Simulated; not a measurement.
**Run report: Al$_{3}$Cu, single-point calculation**

System: Al$_{3}$Cu (4 atoms in the cell).
Method: DFT LDA, scalar-relativistic, plane waves, PAW, no spin polarisation.

The structure derives from a Materials Project entry. Figures and captions count atoms from 1; the log counts them from 0 in places.

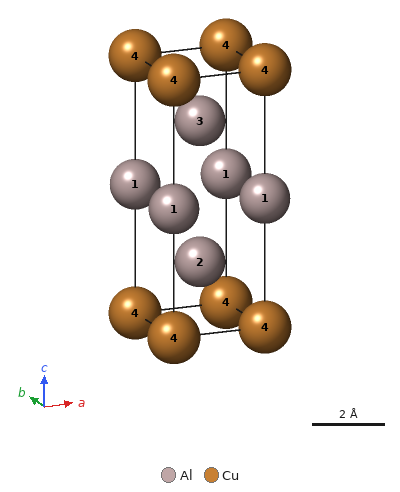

**Figure 1.** The structure as given in the input (spheres-only view of the cell of the calculation, seen slightly off an axis; atoms are numbered from 1 in the order of the input). An atom can appear more than once, as a periodic image.

**Results in brief**

| quantity | value |
| --- | --- |
| outcome | converged |
| space group (tolerance 0.01 Å) | P4/mmm (123) |
| electrons treated | 28 |
| free energy | −8094.7795 eV |
| Fermi energy | 10.072 eV |
| gap on the k-point mesh | none (metallic) |
| pressure | −2.10 GPa |
| largest force (length of the vector) | 0.314 eV/Å |
| hardware | 2 threads of Intel Xeon (Granite Rapids), 192 GiB of memory available, shared host |
| wall time | 0.61 s (CPU time 1.1 s) |
| peak memory | 0.35 GiB |

**The input**
```yaml
crystal:
  lattice:
    - [2.7784054294, 0.0, 0.0]
    - [0.0, 2.7784054294, 0.0]
    - [0.0, 0.0, 7.51340341]
  atoms:
    - { symbol: Al, position: [0.0, 0.0, 0.5] }
    - { symbol: Al, position: [0.5, 0.5, 0.22611551] }
    - { symbol: Al, position: [0.5, 0.5, 0.77388449] }
    - { symbol: Cu, position: [0.0, 0.0, 0.0] }
basis:
  ecutwfc: 420
kpoints:
  mp_grid: { grid: [6, 6, 4] }
hamiltonian:
  xc: lda
scf:
  occupations: { method: gaussian, width: 0.1 }
output:
  forces: true
  stress: true
  eigenvalues: true
```

Launch command:
```bash
dft run input.yaml --threads 2 --pin off --max-ram 6144MiB --backend cpu --events-out ev --progress --plain --runs-dir out
```

**Log**
```
Engine: dft, x86_64-unknown-linux-gnu
Pseudopotentials: kind: paw
Pseudopotential: Al, paw, valence charge 3, recommended cutoff 420 eV (normal), Al.paw
Pseudopotential: Cu, paw, valence charge 19, recommended cutoff 420 eV (normal), Cu.paw
Functional definition: SPW92
  exchange = slater_x
  correlation = pw_c
Crystal: 4 atoms, lattice volume = 58.000 Å³
Basis set: ecut = 420 eV, 1157 PW (Γ)
Bands: 18, of which v1, the nominal top of the filled ones, is band 14 counted from 1 (13 counted from 0)
Symmetry: 16 space group operations
Space group: P4/mmm (ITA 123), of the structure as read, at distance tolerance 3.9e-5 Å
k-points: 30 of 144
Non-local potential: Al, projectors of the file, l = 0: 2, l = 1: 2, l = 2: 1
Non-local potential: Cu, projectors of the file, l = 0: 3, l = 1: 2, l = 2: 3, l = 3: 1
PAW form: soft (Blöchl's): semilocal exchange-correlation on the pseudo side does not see the compensation charge
PAW frozen core: Al, regenerated for the run's functional, and the local potential with it (the file was generated under x = pbe(κ = 0.804, μ = 0.2195149727645171), c = pbe(β = 0.06672455060314922))
PAW frozen core: Cu, regenerated for the run's functional, and the local potential with it (the file was generated under x = pbe(κ = 0.804, μ = 0.2195149727645171), c = pbe(β = 0.06672455060314922))
PAW one-centre angular grid: Al, 110 points (default); XC on 64 Gauss nodes
PAW one-centre angular grid: Cu, 590 points (default); XC on 64 Gauss nodes
Initial density: superposition of atomic densities (neutral atoms: chi_scale 0, normalization atom), corrected by the library's trained network
Initial wavefunctions: pseudopotential atomic-orbital guess
Functional: x = slater, c = lda
SCF iter   1: F=—  HF=-8094.790407 eV  |F-HF|=—  |Δ(HF+E_count)|=         —  Δρ=8.47e-3  dr2=4.12e-2  ethr=1.77e-3  ⟨swp⟩=6.1  Hψ=2896  notcnv=0
preconditioner: auto → Kerker (q_TF=auto, 2.416 Å⁻¹)  [metal: Δε(μ)=0.063 eV  Ē_g=7.332 eV  σ=0.100 eV  W_gap=0.35  n_scr=16 (ndim 8)  ℏωp=21.8 eV  f_vac=0.000  D(μ)=1.75/eV (n_scr^D=8)]
SCF iter   2: F=—  HF=-8094.787427 eV  |F-HF|=—  |Δ(HF+E_count)|=   2.98e-3  Δρ=7.10e-3  dr2=5.20e-2  ethr=1.47e-4  ⟨swp⟩=2.1  Hψ=1121  notcnv=0  defer=6
SCF iter   3: F=—  HF=-8094.782046 eV  |F-HF|=—  |Δ(HF+E_count)|=   5.38e-3  Δρ=3.29e-3  dr2=1.18e-2  ethr=1.47e-4  ⟨swp⟩=2.0  Hψ=826  notcnv=0  defer=6
SCF iter   4: F=—  HF=-8094.779609 eV  |F-HF|=—  |Δ(HF+E_count)|=   2.44e-3  Δρ=7.01e-4  dr2=4.19e-4  ethr=4.20e-5  ⟨swp⟩=2.0  Hψ=619  notcnv=0  defer=6
SCF iter   5: F=—  HF=-8094.779530 eV  |F-HF|=—  |Δ(HF+E_count)|=   7.94e-5  Δρ=2.69e-4  dr2=3.09e-5  ethr=1.50e-6  ⟨swp⟩=1.8  Hψ=591  notcnv=0  defer=6
SCF iter   6: F=—  HF=-8094.779527 eV  |F-HF|=—  |Δ(HF+E_count)|=   3.39e-6  Δρ=9.10e-5  dr2=3.23e-6  ethr=1.10e-7  ⟨swp⟩=2.1  Hψ=775  notcnv=0  defer=4
SCF iter   7: F=—  HF=-8094.779527 eV  |F-HF|=—  |Δ(HF+E_count)|=   2.72e-8  Δρ=1.34e-5  dr2=1.03e-7  ethr=1.15e-8  ⟨swp⟩=2.2  Hψ=735  notcnv=0  defer=4
SCF iter   8: F=-8094.779527 eV  HF=-8094.779527 eV  |F-HF|=5.71e-9  |Δ(HF+E_count)|=   3.05e-8  Δρ=4.51e-6  dr2=1.04e-8  ethr=3.57e-10  ⟨swp⟩=5.6  Hψ=2064  notcnv=0
SCF 1 converged in 8 iterations: F = -8094.779527 eV  dr2 = 1.04e-8
  greatest PAW one-centre occupation: 1.000 electrons in one spin orbital (limit 2), on the Cu atom at site 3 (counted from 0), in its partial waves of l = 0
SCF converged after 8 iterations
Free energy (F): -8094.779527 eV
Harris-Foulkes:  -8094.779527 eV  (|F-HF|=5.71e-9)
Internal energy: -8094.770786 eV  (E = F + TS)
E sigma→0 (E₀):  -8094.775156 eV
Entropy (-TS):   -0.008741 eV (-2.185 meV/atom)
Fermi energy:    10.072438 eV
--- Per-component energies (eV) ---
  E_band       = -449.852787
  E_kinetic    = 371.818042
  E_local      = -7468.821790  (includes V_loc(G=0)·N_el)
  E_nonlocal   = 424.237320
  E_hartree    = 3444.412763
  E_xc         = -208.939515
  E_vxc        = -205.827082  (∫ρ·V_xc dr)
  E_paw        = -2920.942745  (= ΣΔE_a)
  E_vpaw       = -460.092756  (= ΣTr[D̂ρ^β])
  E_aug_tail   = 0.000208  (compensation charges beyond the density's cutoff)
  E_ewald      = -1737.151879
  E_core_change = 0.616810  (= ΣΔE_core)
  E_smearing   = -0.008741  (= −TS)
  E_closure    = 0.000000  (closes the sum)
  Σ components = -8094.779527   (vs F -8094.779527, Δ=0.00e0)
--- Forces (eV/Å), atoms counted from 1 ---
  atom   1  Al     0.00000000     0.00000000     0.00000000
  atom   2  Al     0.00000000     0.00000000    -0.31380627
  atom   3  Al    -0.00000000     0.00000000     0.31380627
  atom   4  Cu     0.00000000     0.00000000     0.00000000
  max |Σ_I F_I| component: 2.96e-31 eV/Å
--- Stress (GPa, compression-positive) ---
       -2.625016       0.000000       0.000000
        0.000000      -2.625016       0.000000
        0.000000       0.000000      -1.061793
  P = ⅓ Tr σ = -2.1039 GPa (-21.039 kbar)
--- Band table (eV; the first three rows and the last of 30) ---
  k-point 0: bands = ["-102.6151", "-60.4665", "-60.3895", "-60.3895", "-1.0938", "1.3650", "1.6826", "5.6576", "5.7642", "6.5496", "6.5496", "6.9463", "8.4748", "10.8613", "16.4195", "16.6705", "16.6705", "18.0721"]
  k-point 1: bands = ["-102.6152", "-60.4665", "-60.3895", "-60.3895", "-0.9304", "0.3923", "2.9267", "5.5717", "5.6577", "6.5496", "6.5496", "6.9463", "7.3403", "12.4538", "16.4124", "16.8232", "16.8232", "18.0370"]
  k-point 2: bands = ["-102.6151", "-60.4665", "-60.3895", "-60.3895", "-0.5250", "-0.3317", "4.2871", "4.6844", "5.6577", "6.5495", "6.5495", "6.6712", "6.9464", "14.4920", "15.9985", "16.4053", "17.1679", "17.1679"]
  k-point 29: bands = ["-102.6124", "-60.4630", "-60.4087", "-60.4087", "4.8228", "5.4975", "5.4975", "6.3296", "7.3309", "8.3905", "8.3905", "8.4152", "8.4152", "9.5102", "9.5209", "10.7897", "11.7701", "13.4601"]
```

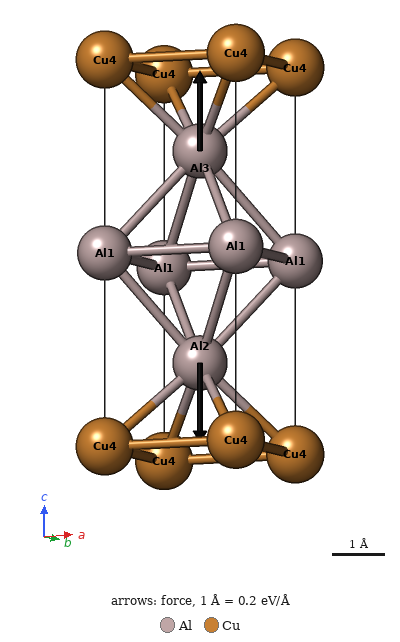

**Figure 2.** Forces on the atoms as black arrows (ball-and-stick view of the cell of the calculation, seen at an oblique angle; atoms are numbered from 1 in the order of the input). The largest act on Al2, Al3 (0.31 eV/Å). The geometry is not a stationary point of this energy.
